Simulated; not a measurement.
# Bi_Al (0) in a 72-atom cell of AlN (P6_3mc), part 2 of 2

How does the lattice of AlN (P6_3mc) respond to Bi_Al at charge 0, and which states lie at the filling edge? The model is a cell of 72 host atoms with 1 Al taken out and 1 Bi put in.

Plane-wave PAW DFT, r2SCAN; relaxation and single points of a defect supercell.

So far: The starting structure; Relaxation, r2SCAN.

### 3. Levels and charges at this geometry

Level of this step: plane-wave PAW DFT, r2SCAN; single point of a neutral defect supercell on the structure relaxed with r2SCAN; PAW set soft_1.

Defect states can disperse in a cell of this size, so the energy is taken again at a 2×2×2 shifted mesh, on the relaxed structure. This run also reports how far each state near the gap is spread.

The sampling is now a 2×2×2 shifted mesh.

Input file q0.point/input.yaml:

```yaml
crystal:
  checkpoint: "../q0.relax.run"
  host: checkpoint
basis:
  ecutwfc: 500
  xc_grid: 2
hamiltonian:
  xc: r2scan
  pseudopotentials: { kind: paw, paw: { folder: soft_1 } }
kpoints:
  mp_grid: { grid: [2, 2, 2], shift: [0.5, 0.5, 0.5] }
scf:
  occupations: { method: fermi_dirac, width: 0.01 }
  max_iter: 100
output:
  forces: true
  eigenvalues: true
  charged_corrections:
    epsilon: [4.49, 4.49, 4.72]
    static_epsilon: [8.15, 8.15, 9.65]
    defect_position: [0.444444, 0.555556, 0.499602]
  eigenstates: { localisation: true }
  populations: true
  band_densities: [{ bands: [v1, v1] }, { bands: [c1, c1] }]
  write_density: true
  write_potential: true
  volumetric_format: npy
checkpoint:
  read: "../q0.relax.run"
  write: "../q0.point.run"
  compress: false
  write_wavefunctions: false
  write_every: 100000
```

Started as:

```
$ dft run input.yaml --threads 4 --pin off --max-ram 7536MiB --backend cpu --events-out ev --progress --plain --runs-dir out
```

Numbers of over 12 decimals in the logs are rounded to 6 here.

Output:

```text
[...]
crystal.checkpoint: the structure is that of <dir>, a `relax` run, at its step 11: its result, under r2scan at a charge of 0 e; 72 atoms read, 0 with a starting moment; crystal.structure_sha256 for this input is
[...]
Crystal: 72 atoms, lattice volume = 748.907 Å³
Basis set: ecut = 500 eV, 18913 PW (Γ), exchange–correlation on 144×144×150 points (8 copies of the dense FFT grid, shifted against one another)
Bands: 222, of which v1, the nominal top of the filled ones, is band 150 counted from 1 (149 counted from 0)
Symmetry: 1 space group operations
[...]
k-points: 4 of 8 (time reversal used)
[...]
Stability of the state it starts from, as read at its close in the unpolarized treatment: not read negative (Ritz values of 1 − χ₀K, real part plus size of imaginary part, from 0.98 to 1.7, by its mixing steps under no symmetry)
[...]
SCF iter   7: F=-45290.514936 eV  HF=-45290.514936 eV  |F-HF|=8.22e-9  |Δ(HF+E_count)|=   1.10e-8  Δρ=1.71e-6  dr2=1.83e-8  dr2_τ=3.17e-9  ethr=3.33e-11  ⟨swp⟩=12.0  Hψ=5383  notcnv=0
SCF 1 converged in 7 iterations: F = -45290.514936 eV  dr2 = 1.83e-8
[...]
SCF converged after 7 iterations
Free energy (F): -45290.514936 eV
[...]
Internal energy: -45290.514936 eV  (E = F + TS)
E sigma→0 (E₀):  -45290.514936 eV
Fermi energy:    10.621369 eV
[...]
--- Forces (eV/Å), atoms counted from 1 ---
  atom   1  Al     0.01834749    -0.02039660    -0.02436964
  atom   2  Al    -0.06083900     0.02768230    -0.04423482
  [... 8 atoms left out ...]
  atom  11  N      0.04668768    -0.00998343     0.03495016
  [... 14 atoms left out ...]
  atom  26  Al    -0.01315717     0.00669566    -0.02932530
  [... 7 atoms left out ...]
  atom  34  Bi    -0.03115688     0.02211679    -0.01774592
  atom  35  N      0.05057695    -0.03458710     0.03993857
  atom  36  N     -0.05095271     0.02746484     0.01397760
  [... 3 atoms left out ...]
  atom  40  N     -0.02962655     0.02041413     0.04449253
  [... 1 atom left out ...]
  atom  42  Al    -0.01279958     0.00784919    -0.02631716
  atom  43  N      0.02786131    -0.03043236     0.03810351
  [... 14 atoms left out ...]
  atom  58  Al    -0.01337389     0.01008717    -0.02790919
  [... 7 atoms left out ...]
  atom  66  Al    -0.05449861     0.03752459    -0.04505297
  [... 6 atoms left out ...]
  max |Σ_I F_I| component: 1.73e-2 eV/Å
--- Band table (eV) ---
[...]
[... further k-points left out ...]
--- Löwdin populations: 72 sites ---
  site symbol       q [e]
     0     Al      1.8597
     1     Al      1.8824
  [... 8 atoms left out ...]
    10      N      6.0304
  [... 14 atoms left out ...]
    25     Al      1.8818
  [... 7 atoms left out ...]
    33     Bi     13.6563
    34      N      6.0299
    35      N      6.0618
  [... 3 atoms left out ...]
    39      N      6.0834
  [... 1 atom left out ...]
    41     Al      1.8823
    42      N      6.0302
  [... 14 atoms left out ...]
    57     Al      1.8817
  [... 7 atoms left out ...]
    65     Al      1.8824
  [... 6 atoms left out ...]
  spilling = 0.008330 (of n_electrons = 300.000000)
--- Band densities, each state counted as filled ---
  window                                       electrons  max residual (eV)  cut levels
  bands: [v1, v1]                               2.000000             2.6e-9           0
  bands: [c1, c1]                               2.000000             1.9e-4           0
```

Wall time 63 s (4 threads of Arm Neoverse V2, shared host); peak memory 4.1 GiB.

The column dr2 measures how far the density is from self-consistency, as an energy; F and HF (Harris–Foulkes) agree once it is small.

Under r2SCAN at a 2×2×2 shifted mesh the largest force component on this structure is 0.06 eV/Å.

From eigenstates.tsv, first k-point; energies on the run's zero. The participation number counts the atoms that a state is spread over, of 72; bands count from 0.

| spin | band | energy (eV) | occupation | participation | largest share on | share |
| --- | --- | --- | --- | --- | --- | --- |
| both | 144 | 6.872 | 2.00 | 17.5 | N36 | 0.18 |
| both | 145 | 6.930 | 2.00 | 37.8 | N12 | 0.05 |
| both | 146 | 6.978 | 2.00 | 35.8 | N47 | 0.07 |
| both | 147 | 6.997 | 2.00 | 38.7 | N15 | 0.05 |
| both | 148 | 7.157 | 2.00 | 31.7 | N15 | 0.07 |
| both | 149 | 9.236 | 2.00 | 7.5 | N40 | 0.24 |
| both | 150 | 12.023 | 0.00 | 10.2 | Bi34 | 0.26 |
| both | 151 | 12.162 | 0.00 | 9.3 | Bi34 | 0.28 |
| both | 152 | 12.857 | 0.00 | 9.6 | Bi34 | 0.28 |
| both | 153 | 13.339 | 0.00 | 64.5 | Al61 | 0.03 |
| both | 154 | 13.423 | 0.00 | 59.8 | Al45 | 0.03 |

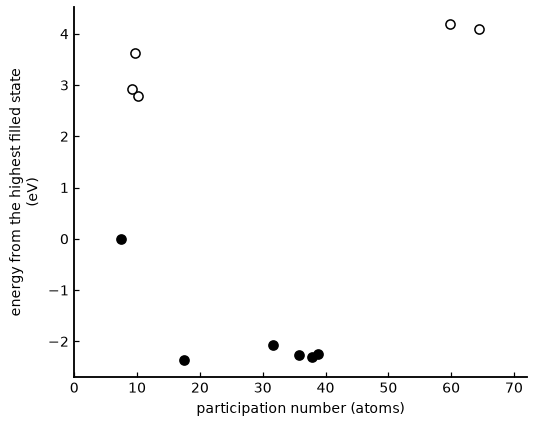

States next to the filling edge at the first k-point: energy against spread. Filled marks are occupied, open marks empty.

Under r2SCAN at the first k-point of a 2×2×2 shifted mesh, the highest filled state is spread over 7 of 72 atoms, and the lowest empty one, 2.79 eV above it, is spread over 10 of 72 atoms.

Valence electrons by atom (Löwdin), nearest atoms first, with the excess over far atoms of the same element, which can also hold differences between inequivalent host sites (the log counts sites from 0):

| atom | distance from the centre (Å) | electrons | excess |
| --- | --- | --- | --- |
| Bi34 | 0.10 | 13.656 | - |
| N35 | 2.15 | 6.030 | -0.045 |
| N43 | 2.16 | 6.030 | -0.045 |
| N11 | 2.17 | 6.030 | -0.044 |
| N40 | 2.55 | 6.083 | 0.009 |
| N36 | 3.13 | 6.062 | -0.013 |
| Al58 | 3.14 | 1.882 | 0.021 |
| Al66 | 3.14 | 1.882 | 0.022 |

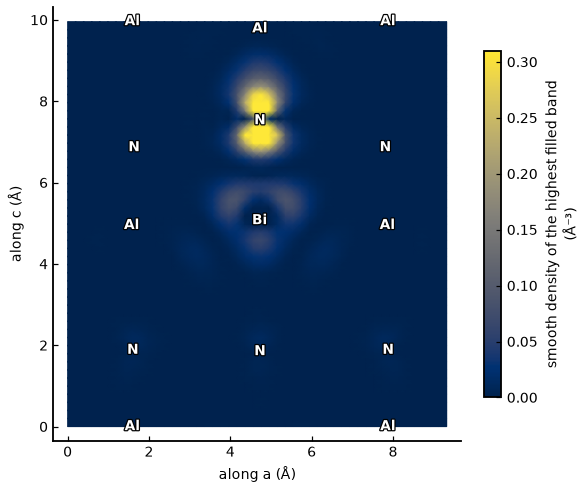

Smooth density of the highest filled band in the ac plane at fractional y = 0.556, through the centre, with atoms of Al and N and Bi within 0.45 Å of it.

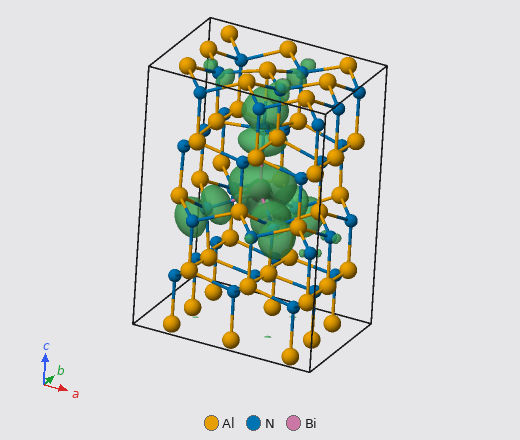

Surface of smooth density of the highest filled band = 0.021 Å⁻³, which holds about 70 % of the integral of its size.

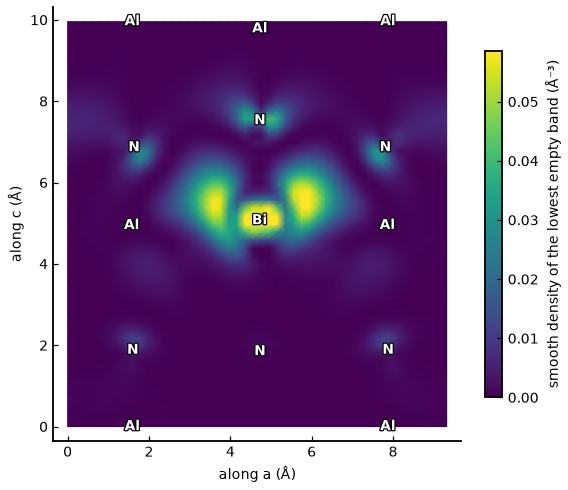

Smooth density of the lowest empty band in the ac plane at fractional y = 0.556, through the centre, with atoms of Al and N and Bi within 0.45 Å of it.

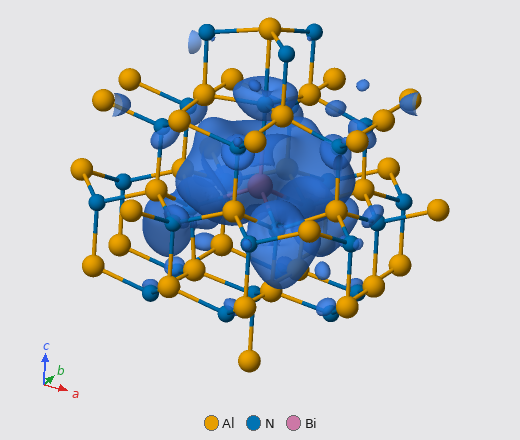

Surface of smooth density of the lowest empty band = 0.0077 Å⁻³, which holds about 70 % of the integral of its size. Atoms within 5.5 Å of the centre are drawn.

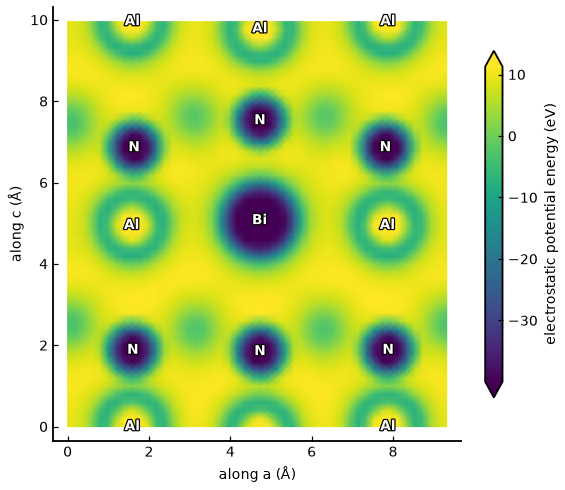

Electrostatic potential energy in the ac plane at fractional y = 0.556, through the centre, with atoms of Al and N and Bi within 0.45 Å of it. With pseudopotentials it is smooth inside the atoms' cores, unlike the true potential.

From the caveats of place-levels on the r2SCAN run of this state at a 2×2×2 shifted mesh, each cut to its opening words:

- charge 0: its displacements don't fall off away from the defect: farther atoms stand 0.032 Å off the host's places

### 4. Outcome

| Quantity | Value |
| --- | --- |
| charge | 0 |
| total moment | none, the run has no spin polarisation |
| energy gained in the first finished relaxation of this state as set up | 9.41 eV, from the randomly displaced start |
| largest displacement from the ideal sites | 0.65 Å |
| neighbours of Bi34 | N 2.19, N 2.20, N 2.20, N 2.45, Al 3.13, Al 3.13, Al 3.13, Al 3.14, Al 3.14, Al 3.15, Al 3.15, Al 3.15, Al 3.15 Å |
| move of Bi34 off its site | 0.10 Å |
| highest filled state at the first k-point | spread over 7 of 72 atoms |
| lowest empty state at the first k-point | 2.79 eV above it, spread over 10 of 72 atoms |

**Reading.** At charge 0 the cell relaxes by 9.41 eV from its start (a figure that depends in part on that start) in its first finished relaxation; after the last one (r2SCAN) atoms stand up to 0.65 Å from the ideal sites; at the first k-point the highest filled state is spread over 7 of 72 atoms and the lowest empty one lies 2.79 eV above it. place-levels (r2SCAN) holds charge 0 at 0 μB, and puts (+1/0) at 2.07 eV and (0/−1) at 4.31 eV above the valence top, with a gap of 4.88 eV. The energy fell by 9.409 eV from the randomly displaced start; against the sites as typed, N40 ends farthest off, by 0.65 Å, once the mean shift is taken out. Keep in mind: r2SCAN makes the gap too small and tends to spread out bound carriers; spin–orbit coupling, which can matter with heavy atoms, is left out.

[Logs are printed without paths, hosts, clocks, repeated set-up lines and the standing remarks that a program may print on its own settings, such as how far it seeks lower states.]

[Hosts, paths, dates, database ids (printed as entryN), source tags and the programs' standing remarks are cut or masked in the printed files.]

[A defect's name tells the site on which it was built; relaxed atoms can leave that site.]

[For some hosts the program warned that the k-mesh of the response run may be too coarse for force constants and the static dielectric constant; such warnings are not shown here.]
